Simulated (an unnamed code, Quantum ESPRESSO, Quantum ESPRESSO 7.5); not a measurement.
## Charging V(110), 5 layers

Wanted: the capacitance of V(110), 5 layers by the effective screening medium.

Main program and level: Quantum ESPRESSO 7.5; plane-wave DFT, LDA, GBRV ultrasoft pseudopotentials (geometry by the unnamed code with PAW datasets; geometry under PBE).

The experiments to compare with:

“Anisotropic work function of elemental crystals” (2019, arxiv:1902.07811) quotes from earlier work for V (polycrystalline sample, no single face): work function, loosely compared (polycrystalline sample, no single face) 4.3 eV.

## Step 1: Starting point

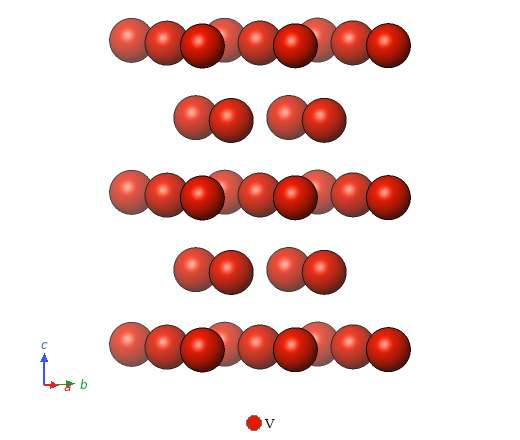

The cell as given, from the side, with the c axis up (vanadium red). 2×2×1 cells are drawn. Some periodic images of atoms are drawn too.

The cell holds 5 atoms: 5 V. Its edges and angles: a = 2.615 Å, b = 2.615 Å, c = 23.542 Å, α = 90.0°, β = 90.0°, γ = 70.5°. It derives from V. Vacuum lies along c.

This run has no spin polarisation, although V can carry a moment. A spin-polarised state was not tried and may lie lower.

## Step 2: Relaxation with the unnamed code

A relaxation in the unnamed code fixes the structure of this slab for the runs on it.

Contents of input.yaml:

```yaml
crystal:
  lattice:
    - [2.1354624792, -1.51, 0.0]
    - [2.1354624792, 1.51, 0.0]
    - [0.0, 0.0, 23.5418499167]
  atoms:
    - { symbol: V, position: [0.0, 0.0, 0.3185815909] }
    - { symbol: V, position: [0.5, 0.5, 0.4092907955] }
    - { symbol: V, position: [0.0, 0.0, 0.5] }
    - { symbol: V, position: [0.5, 0.5, 0.5907092045] }
    - { symbol: V, position: [0.0, 0.0, 0.6814184091] }
kpoints:
  mp_grid: { grid: [12, 12, 1] }
hamiltonian:
  xc: pbe
scf:
  occupations: { method: fermi_dirac, width: 0.1 }
  convergence: { dr2_threshold: 1.0e-08 }
efield:
  axis: 3
  dipole_correction: true
  ramp_position: 0.97
  ramp_width: 0.04
relax:
  f_tol: 0.01
  constraints: [{ sites: [0, 1, 2] }]
output:
  write_potential: true
  write_density: true
  volumetric_format: npy
```

Command:

```console
$ dft run input.yaml --threads 4 --pin off --max-ram 8192MiB --backend cpu --events-out ev --progress --plain --runs-dir out
```

Numbers of over 12 decimals in the logs are rounded to 6 here.

The program printed:

```text
Engine: dft, aarch64-unknown-linux-gnu
Pseudopotentials: kind: paw
Pseudopotential: V, paw, valence charge 13, recommended cutoff 420 eV (normal), V.paw
Functional definition: PBE
  parameter kappa = 0.804
  parameter beta = 0.066725
  exchange = pbe_x(kappa = kappa, mu = beta*pi^2/3)
  correlation = pbe_c(beta = beta)
Crystal: 5 atoms, lattice volume = 151.824 Å³
Basis set: ecut = 420 eV, 2937 PW (Γ), exchange–correlation on 36×36×320 points (8 copies of the dense FFT grid, shifted against one another)
Bands: 39, of which v1, the nominal top of the filled ones, is band 33 counted from 1 (32 counted from 0)
Symmetry: 4 space group operations
k-points: 43 of 144
Non-local potential: V, projectors of the file, l = 0: 3, l = 1: 2, l = 2: 3, l = 3: 1
PAW form: soft (Blöchl's): semilocal exchange-correlation on the pseudo side does not see the compensation charge
PAW one-centre angular grid: V, 590 points (default); XC on 64 Gauss nodes
Initial density: superposition of atomic densities (neutral atoms: chi_scale 0, normalization atom), corrected by the library's trained network
Initial wavefunctions: pseudopotential atomic-orbital guess
Functional: x = pbe(κ = 0.804, μ = 0.219515), c = pbe(β = 0.066725)
SCF iter   1: F=—  HF=-14560.185636 eV  |F-HF|=—  |Δ(HF+E_count)|=         —  Δρ=1.38e-2  dr2=1.78e0  ethr=1.77e-3  p=-0.001 e·Å  D=-1.52e-3 V/Å  ΔV_dip=0.04 eV  dr2_dipole=1.44e-2  V_vac-E_F(+/−)=4.92/4.89 eV  ⟨swp⟩=8.0  Hψ=7299  notcnv=0
efield: sawtooth ramp at fractional position 0.9700 (set: `efield.ramp_position`, or a place that a band, a saddle search or an elastic batch's reference lends), width 0.0400; the density the first Hamiltonian is built on has a dipole p = -0.001 e·Å; the dipole correction subtracts the counter field D = -1.52e-3 V/Å, which shifts the + side's vacuum level by +0.04 eV against the − side's; the planar-averaged density in the ramp window peaks in size at 5.4e-5 e/Å³
preconditioner: auto → LDOS  [metal: Δε(μ)=0.012 eV  Ē_g=2.672 eV  σ=0.100 eV  W_gap=0.03  n_scr=16 (ndim 8)  ℏωp=15.1 eV  f_vac=0.483  D(μ)=8.91/eV (n_scr^D=106)  β→1.0]
SCF iter   2: F=—  HF=-14560.146322 eV  |F-HF|=—  |Δ(HF+E_count)|=   3.93e-2  Δρ=4.58e-3  dr2=1.07e-1  ethr=1.77e-3  p=-0.000 e·Å  D=-6.37e-5 V/Å  ΔV_dip=0.00 eV  dr2_dipole=5.04e-5  V_vac-E_F(+/−)=4.72/4.72 eV  ⟨swp⟩=2.3  Hψ=2201  notcnv=0
SCF iter   3: F=—  HF=-14560.141034 eV  |F-HF|=—  |Δ(HF+E_count)|=   5.29e-3  Δρ=1.53e-3  dr2=6.18e-3  ethr=1.65e-4  p=-0.000 e·Å  D=-5.38e-5 V/Å  ΔV_dip=0.00 eV  dr2_dipole=9.36e-6  V_vac-E_F(+/−)=4.78/4.78 eV  ⟨swp⟩=2.1  Hψ=2394  notcnv=0
SCF iter   4: F=—  HF=-14560.140151 eV  |F-HF|=—  |Δ(HF+E_count)|=   8.82e-4  Δρ=4.59e-4  dr2=4.14e-4  ethr=9.51e-6  p=-0.000 e·Å  D=-4.36e-5 V/Å  ΔV_dip=0.00 eV  dr2_dipole=7.51e-7  V_vac-E_F(+/−)=4.76/4.76 eV  ⟨swp⟩=2.7  Hψ=2840  notcnv=0
SCF iter   5: F=—  HF=-14560.140191 eV  |F-HF|=—  |Δ(HF+E_count)|=   4.01e-5  Δρ=1.28e-4  dr2=5.44e-5  ethr=6.37e-7  p=-0.000 e·Å  D=-1.91e-5 V/Å  ΔV_dip=0.00 eV  dr2_dipole=1.68e-7  V_vac-E_F(+/−)=4.76/4.76 eV  ⟨swp⟩=2.6  Hψ=2409  notcnv=0
SCF iter   6: F=—  HF=-14560.140157 eV  |F-HF|=—  |Δ(HF+E_count)|=   3.46e-5  Δρ=4.19e-5  dr2=3.99e-6  ethr=8.36e-8  p=-0.000 e·Å  D=-9.09e-6 V/Å  ΔV_dip=0.00 eV  dr2_dipole=9.97e-9  V_vac-E_F(+/−)=4.77/4.77 eV  ⟨swp⟩=2.0  Hψ=2194  notcnv=0
SCF iter   7: F=—  HF=-14560.140152 eV  |F-HF|=—  |Δ(HF+E_count)|=   4.94e-6  Δρ=1.94e-5  dr2=1.32e-6  ethr=6.14e-9  p=-0.000 e·Å  D=-2.82e-6 V/Å  ΔV_dip=0.00 eV  dr2_dipole=2.85e-11  V_vac-E_F(+/−)=4.77/4.77 eV  ⟨swp⟩=2.8  Hψ=3036  notcnv=0
SCF iter   8: F=—  HF=-14560.140152 eV  |F-HF|=—  |Δ(HF+E_count)|=   1.08e-7  Δρ=1.03e-5  dr2=3.14e-7  ethr=2.03e-9  p=0.000 e·Å  D=1.48e-6 V/Å  ΔV_dip=-0.00 eV  dr2_dipole=4.73e-10  V_vac-E_F(+/−)=4.77/4.77 eV  ⟨swp⟩=2.0  Hψ=2207  notcnv=0
SCF iter   9: F=—  HF=-14560.140152 eV  |F-HF|=—  |Δ(HF+E_count)|=   1.68e-8  Δρ=2.00e-6  dr2=1.86e-8  ethr=4.82e-10  p=0.000 e·Å  D=2.99e-6 V/Å  ΔV_dip=-0.00 eV  dr2_dipole=2.71e-10  V_vac-E_F(+/−)=4.77/4.77 eV  ⟨swp⟩=2.1  Hψ=1994  notcnv=0
SCF iter  10: F=-14560.140152 eV  HF=-14560.140152 eV  |F-HF|=5.69e-9  |Δ(HF+E_count)|=   2.14e-8  Δρ=1.79e-6  dr2=7.74e-9  ethr=1.54e-11  p=0.000 e·Å  D=3.26e-6 V/Å  ΔV_dip=-0.00 eV  dr2_dipole=9.17e-13  V_vac-E_F(+/−)=4.77/4.77 eV  ⟨swp⟩=10.1  Hψ=11215  notcnv=0
SCF 1 converged in 10 iterations: F = -14560.140152 eV  dr2 = 7.74e-9
  greatest PAW one-centre occupation: 1.000 electrons in one spin orbital (limit 2), on the V atom at site 3 (counted from 0), in its partial waves of l = 0
relax step   1: F+E_penalty+E_count = -14560.14015175 eV  Δ(F+E_penalty+E_count) = +0.000e0 eV  max|allowed force component| = 5.512e-1 eV/Å  Δτ_max = 0.0000 Å  (10 SCF iters, accepted)
Initial density: handed on by an earlier stage of this run
Initial wavefunctions: those handed on with the density
SCF iter   1: F=—  HF=-14560.284747 eV  |F-HF|=—  |Δ(HF+E_count)|=         —  Δρ=1.89e-2  dr2=3.84e0  ethr=3.10e-3  p=0.000 e·Å  D=3.17e-6 V/Å  ΔV_dip=-0.00 eV  dr2_dipole=2.91e-1  V_vac-E_F(+/−)=4.79/4.79 eV  ⟨swp⟩=4.0  Hψ=4121  notcnv=0
efield: sawtooth ramp at fractional position 0.9700 (set: `efield.ramp_position`, or a place that a band, a saddle search or an elastic batch's reference lends), width 0.0400; the density the first Hamiltonian is built on has a dipole p = 0.000 e·Å; the dipole correction subtracts the counter field D = 3.17e-6 V/Å, which shifts the + side's vacuum level by -0.00 eV against the − side's; the planar-averaged density in the ramp window peaks in size at 7.2e-6 e/Å³
preconditioner: auto → LDOS  [metal: Δε(μ)=0.018 eV  Ē_g=2.731 eV  σ=0.100 eV  W_gap=0.04  n_scr=16 (ndim 8)  ℏωp=15.1 eV  f_vac=0.489  D(μ)=8.62/eV (n_scr^D=102)  β→1.0]
SCF iter   2: F=—  HF=-14560.209126 eV  |F-HF|=—  |Δ(HF+E_count)|=   7.56e-2  Δρ=6.42e-3  dr2=2.79e-1  ethr=3.10e-3  p=0.012 e·Å  D=1.41e-2 V/Å  ΔV_dip=-0.33 eV  dr2_dipole=3.31e-4  V_vac-E_F(+/−)=4.43/4.76 eV  ⟨swp⟩=2.1  Hψ=2270  notcnv=0
SCF iter   3: F=—  HF=-14560.191038 eV  |F-HF|=—  |Δ(HF+E_count)|=   1.81e-2  Δρ=2.27e-3  dr2=3.96e-2  ethr=4.30e-4  p=0.003 e·Å  D=3.95e-3 V/Å  ΔV_dip=-0.09 eV  dr2_dipole=1.46e-3  V_vac-E_F(+/−)=4.68/4.78 eV  ⟨swp⟩=2.5  Hψ=2548  notcnv=0
SCF iter   4: F=—  HF=-14560.186838 eV  |F-HF|=—  |Δ(HF+E_count)|=   4.20e-3  Δρ=6.07e-4  dr2=1.72e-3  ethr=6.09e-5  p=0.004 e·Å  D=4.49e-3 V/Å  ΔV_dip=-0.11 eV  dr2_dipole=6.57e-4  V_vac-E_F(+/−)=4.66/4.77 eV  ⟨swp⟩=2.6  Hψ=3000  notcnv=0
[...]
SCF iter   5: F=—  HF=-14560.192708 eV  |F-HF|=—  |Δ(HF+E_count)|=   8.97e-7  Δρ=9.52e-5  dr2=2.27e-5  ethr=6.20e-7  p=0.003 e·Å  D=3.93e-3 V/Å  ΔV_dip=-0.09 eV  dr2_dipole=7.66e-6  V_vac-E_F(+/−)=4.68/4.77 eV  ⟨swp⟩=2.1  Hψ=2287  notcnv=0
SCF iter   6: F=—  HF=-14560.192664 eV  |F-HF|=—  |Δ(HF+E_count)|=   4.44e-5  Δρ=3.66e-5  dr2=3.01e-6  ethr=3.49e-8  p=0.003 e·Å  D=3.74e-3 V/Å  ΔV_dip=-0.09 eV  dr2_dipole=5.02e-7  V_vac-E_F(+/−)=4.68/4.77 eV  ⟨swp⟩=2.7  Hψ=2686  notcnv=0
SCF iter   7: F=—  HF=-14560.192664 eV  |F-HF|=—  |Δ(HF+E_count)|=   2.50e-7  Δρ=1.76e-5  dr2=1.26e-6  ethr=4.64e-9  p=0.003 e·Å  D=3.69e-3 V/Å  ΔV_dip=-0.09 eV  dr2_dipole=1.50e-7  V_vac-E_F(+/−)=4.68/4.77 eV  ⟨swp⟩=2.3  Hψ=2333  notcnv=0
SCF iter   8: F=—  HF=-14560.192664 eV  |F-HF|=—  |Δ(HF+E_count)|=   2.60e-7  Δρ=1.03e-5  dr2=4.88e-7  ethr=1.94e-9  p=0.003 e·Å  D=3.64e-3 V/Å  ΔV_dip=-0.09 eV  dr2_dipole=3.23e-8  V_vac-E_F(+/−)=4.68/4.77 eV  ⟨swp⟩=2.0  Hψ=2068  notcnv=0
SCF iter   9: F=—  HF=-14560.192664 eV  |F-HF|=—  |Δ(HF+E_count)|=   1.04e-8  Δρ=3.06e-6  dr2=6.68e-8  ethr=7.51e-10  p=0.003 e·Å  D=3.60e-3 V/Å  ΔV_dip=-0.08 eV  dr2_dipole=1.16e-9  V_vac-E_F(+/−)=4.68/4.77 eV  ⟨swp⟩=1.7  Hψ=1863  notcnv=0
SCF iter  10: F=-14560.192664 eV  HF=-14560.192664 eV  |F-HF|=5.68e-10  |Δ(HF+E_count)|=   4.45e-9  Δρ=6.65e-7  dr2=1.51e-9  ethr=1.54e-11  p=0.003 e·Å  D=3.59e-3 V/Å  ΔV_dip=-0.08 eV  dr2_dipole=4.59e-11  V_vac-E_F(+/−)=4.68/4.77 eV  ⟨swp⟩=10.2  Hψ=11280  notcnv=0
SCF 3 converged in 10 iterations: F = -14560.192664 eV  dr2 = 1.51e-9
relax step   3: F+E_penalty+E_count = -14560.19266404 eV  Δ(F+E_penalty+E_count) = -5.871e-3 eV  max|allowed force component| = 2.554e-2 eV/Å  Δτ_max = 0.0572 Å  (10 SCF iters, accepted)
SCF iter   1: F=—  HF=-14560.193679 eV  |F-HF|=—  |Δ(HF+E_count)|=         —  Δρ=2.01e-3  dr2=4.34e-2  ethr=3.36e-4  p=0.003 e·Å  D=3.59e-3 V/Å  ΔV_dip=-0.08 eV  dr2_dipole=2.90e-3  V_vac-E_F(+/−)=4.68/4.77 eV  ⟨swp⟩=1.9  Hψ=2531  notcnv=0
efield: sawtooth ramp at fractional position 0.9700 (set: `efield.ramp_position`, or a place that a band, a saddle search or an elastic batch's reference lends), width 0.0400; the density the first Hamiltonian is built on has a dipole p = 0.003 e·Å; the dipole correction subtracts the counter field D = 3.59e-3 V/Å, which shifts the + side's vacuum level by -0.08 eV against the − side's; the planar-averaged density in the ramp window peaks in size at 5.5e-6 e/Å³
preconditioner: auto → LDOS  [metal: Δε(μ)=0.017 eV  Ē_g=2.714 eV  σ=0.100 eV  W_gap=0.04  n_scr=16 (ndim 8)  ℏωp=15.1 eV  f_vac=0.487  D(μ)=8.98/eV (n_scr^D=106)  β→1.0]
SCF iter   2: F=—  HF=-14560.192844 eV  |F-HF|=—  |Δ(HF+E_count)|=   8.36e-4  Δρ=4.76e-4  dr2=1.17e-3  ethr=6.68e-5  p=0.002 e·Å  D=2.73e-3 V/Å  ΔV_dip=-0.06 eV  dr2_dipole=6.08e-8  V_vac-E_F(+/−)=4.70/4.77 eV  ⟨swp⟩=1.1  Hψ=2024  notcnv=0
SCF iter   3: F=—  HF=-14560.192816 eV  |F-HF|=—  |Δ(HF+E_count)|=   2.74e-5  Δρ=2.58e-4  dr2=4.59e-4  ethr=1.79e-6  p=0.003 e·Å  D=3.51e-3 V/Å  ΔV_dip=-0.08 eV  dr2_dipole=3.17e-7  V_vac-E_F(+/−)=4.68/4.77 eV  ⟨swp⟩=2.9  Hψ=3124  notcnv=0
SCF iter   4: F=—  HF=-14560.192766 eV  |F-HF|=—  |Δ(HF+E_count)|=   4.97e-5  Δρ=7.84e-5  dr2=2.91e-5  ethr=7.05e-7  p=0.003 e·Å  D=3.38e-3 V/Å  ΔV_dip=-0.08 eV  dr2_dipole=9.74e-8  V_vac-E_F(+/−)=4.69/4.77 eV  ⟨swp⟩=2.0  Hψ=2171  notcnv=0
SCF iter   5: F=—  HF=-14560.192704 eV  |F-HF|=—  |Δ(HF+E_count)|=   6.28e-5  Δρ=1.96e-5  dr2=1.19e-6  ethr=4.48e-8  p=0.003 e·Å  D=3.37e-3 V/Å  ΔV_dip=-0.08 eV  dr2_dipole=8.12e-9  V_vac-E_F(+/−)=4.69/4.77 eV  ⟨swp⟩=2.1  Hψ=2382  notcnv=0
SCF iter   6: F=—  HF=-14560.192720 eV  |F-HF|=—  |Δ(HF+E_count)|=   1.66e-5  Δρ=6.11e-6  dr2=7.06e-8  ethr=1.84e-9  p=0.003 e·Å  D=3.42e-3 V/Å  ΔV_dip=-0.08 eV  dr2_dipole=3.62e-9  V_vac-E_F(+/−)=4.69/4.77 eV  ⟨swp⟩=2.1  Hψ=2350  notcnv=0
SCF iter   7: F=—  HF=-14560.192720 eV  |F-HF|=—  |Δ(HF+E_count)|=   3.46e-8  Δρ=4.48e-6  dr2=8.35e-8  ethr=1.54e-11  p=0.003 e·Å  D=3.45e-3 V/Å  ΔV_dip=-0.08 eV  dr2_dipole=1.70e-8  V_vac-E_F(+/−)=4.69/4.77 eV  ⟨swp⟩=10.8  Hψ=12244  notcnv=0
SCF iter   8: F=-14560.192720 eV  HF=-14560.192720 eV  |F-HF|=4.65e-9  |Δ(HF+E_count)|=   1.36e-8  Δρ=1.09e-6  dr2=7.29e-9  ethr=1.54e-11  p=0.003 e·Å  D=3.46e-3 V/Å  ΔV_dip=-0.08 eV  dr2_dipole=5.48e-10  V_vac-E_F(+/−)=4.69/4.77 eV  ⟨swp⟩=8.2  Hψ=10923  notcnv=0
SCF 4 converged in 8 iterations: F = -14560.192720 eV  dr2 = 7.29e-9
relax step   4: F+E_penalty+E_count = -14560.19272017 eV  Δ(F+E_penalty+E_count) = -5.613e-5 eV  max|allowed force component| = 7.284e-3 eV/Å  Δτ_max = 0.0116 Å  (8 SCF iters, accepted)
NSCF: frozen V_eff on 43 k-points
the band table was solved once a step of the walk had ended and its energy, with any forces and stress, was formed, with the checks that follow a solve (8424 applications of the Hamiltonian). They found nothing against the state; the energy, forces and stress were not computed again (output.eigenvalues in the input reference)
WARN: The output density's exchange-correlation potential varies sharply where the density is thin. Do not read a vacuum level from v_tot or v_xc, or from such a field of the output density. On a cell that repeats whose density bears no net charge and no dipole along the vacuum's axis use v_es (v_loc + v_h of the components); under efield.dipole_correction with no amplitude use v_es + v_field, which holds any externa [...]
SCF converged after 8 iterations
Free energy (F): -14560.192720 eV
Harris-Foulkes:  -14560.192720 eV  (|F-HF|=4.65e-9)
Internal energy: -14559.901048 eV  (E = F + TS)
E sigma→0 (E₀):  -14560.046884 eV
Entropy (-TS):   -0.291672 eV (-58.334 meV/atom)
Fermi energy:    4.909740 eV
Dipole field:    D = 0.003423 V/Å  (p = 0.002872 e·Å, saw-weighted, corrected)
Work function:   Φ+ = 4.6867 eV   Φ− = 4.7673 eV
Levels:          The Fermi level and band energies are counted from a zero that moves with the ramp; work functions are not
--- Per-component energies (eV) ---
  E_band       = -1481.650961
  E_kinetic    = 1676.614467
  E_local      = -77755.773181  (includes V_loc(G=0)·N_el)
  E_nonlocal   = -224.806346
  E_hartree    = 38317.560618
  E_xc         = -648.925561
  E_vxc        = -822.352401  (∫ρ·V_xc dr)
  E_paw        = -5564.621588  (= ΣΔE_a)
  E_vpaw       = -990.400759  (= ΣTr[D̂ρ^β])
  E_aug_tail   = 0.001319  (compensation charges beyond the density's cutoff)
  E_efield     = 0.000005  (sawtooth field / dipole correction)
  E_vefield    = -0.042402  (∫n·V_field dr)
  E_ewald      = 29640.049220
  E_smearing   = -0.291672  (= −TS)
  E_closure    = -0.000000  (closes the sum)
  Σ components = -14560.192720   (vs F -14560.192720, Δ=0.00e0)
--- Forces (eV/Å), atoms counted from 1 ---
  atom   1  V      0.00000000     0.00000000     0.55102686
  atom   2  V      0.00000000    -0.00000000    -0.32256644
  atom   3  V      0.00000000    -0.00000000    -0.21571899
  atom   4  V      0.00000000    -0.00000000    -0.00728402
  atom   5  V      0.00000000    -0.00000000    -0.00544165
  max |Σ_I F_I| component: 1.57e-5 eV/Å
--- Band table (eV; the first three rows and the last of 43) ---
  k-point 0: bands = [... 29 lower, 4.5941, 4.8624, 5.1165, 5.2241, 5.2292, 5.3098, 5.5447, 5.8730, ... 2 higher]
  k-point 1: bands = [... 29 lower, 4.5648, 4.8612, 4.9811, 5.1200, 5.2583, 5.3517, 5.4196, 5.9044, ... 2 higher]
  k-point 2: bands = [... 29 lower, 4.4320, 4.6755, 4.7971, 4.8920, 4.9378, 5.2120, 5.6658, 5.7088, ... 2 higher]
  k-point 42: bands = [... 29 lower, 4.5134, 4.7002, 5.6466, 6.2978, 6.4175, 6.5900, 7.0190, 7.1552, ... 2 higher]
--- Relaxed structure (4 steps of the walk, 4 accepted, 0 SCFs on fresh bases) ---
  F+E_penalty+E_count = -14560.19272017 eV   max|allowed force component| = 7.284e-3 eV/Å
  atoms:
    - { symbol: V, position: [0.0, 0.0, 0.3185815909] }
    - { symbol: V, position: [0.5, 0.5, 0.409291] }
    - { symbol: V, position: [0.0, 0.0, 0.5] }
    - { symbol: V, position: [0.5, 0.5, 0.589312] }
    - { symbol: V, position: [3.511588722644125e-18, -3.511588722644125e-18, 0.673303] }
```

It took 26 s on 4 threads of Arm Neoverse V2, shared host; peak memory 0.52 GiB.

Step by step:

```csv
step,energy less that of the first step (eV),largest force component (eV/Å)
1,0.0000,0.5512
2,-0.0466,0.2158
3,-0.0525,0.0255
4,-0.0526,0.0073
```

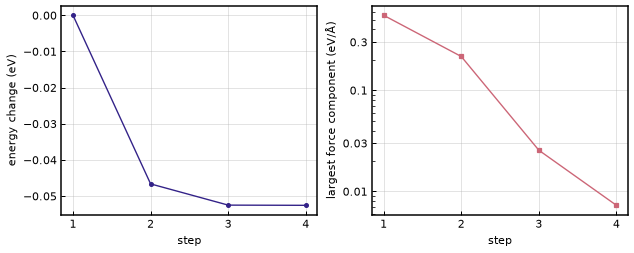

Energy and largest force along the relaxation.

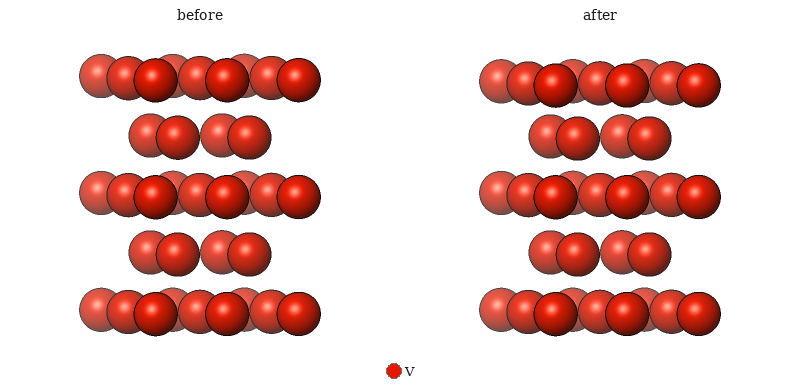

Before and after, at one scale.

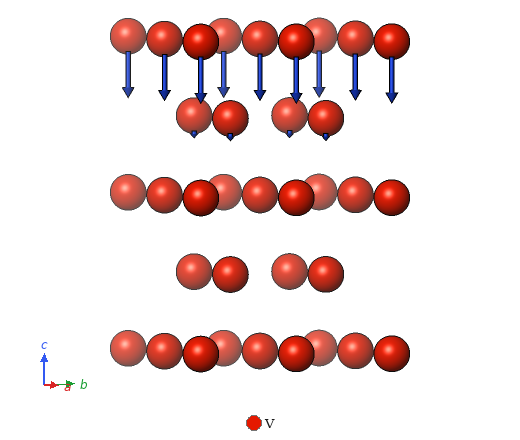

Displacements in the relaxation, exaggerated; the longest in the cell stands for 0.19 Å. 2×2×1 cells are drawn. Some periodic images of atoms are drawn too.

The atoms that moved most (Å):

```csv
atom,dx,dy,dz,length
V5,0.000,0.000,-0.191,0.191
V4,0.000,0.000,-0.033,0.033
```

Final coordinates:

```xyz
5
Lattice="2.1355 -1.5100 0.0000 2.1355 1.5100 0.0000 0.0000 0.0000 23.5418" Properties=species:S:1:pos:R:3
V     0.0000    0.0000    7.5000
V     2.1355    0.0000    9.6355
V     0.0000    0.0000   11.7709
V     2.1355    0.0000   13.8735
V     0.0000    0.0000   15.8508
```

The relaxation lowers the energy by 11 meV an atom. Held were the atoms numbered 1, 2 and 3; the forces quoted are those on the free ones.

Numbers from this step:

```
free energy                     : -14560.1927 eV
energy at zero smearing         : -14560.0469 eV
smearing term TS                : 0.2917 eV
Fermi energy                    : 4.910 eV
symmetry operations             : 4
work function of the upper face : 4.687 eV
work function of the lower face : 4.767 eV
dipole along the normal         : 0.002872 e·Å
```

(Continued in part 2 of 7.)

[Logs are printed without paths, hosts, clocks, repeated set-up lines and the standing remarks that a program may print on its own settings, such as how far it seeks lower states.]

[Hosts, paths, dates, database ids (printed as entryN), source tags and the programs' standing remarks are cut or masked in the printed files.]

[Maps of the electrostatic potential energy from the unnamed code leave out the sawtooth potential of an applied field or a dipole correction, so their vacuum need not be flat; planar profiles and work functions include it.]
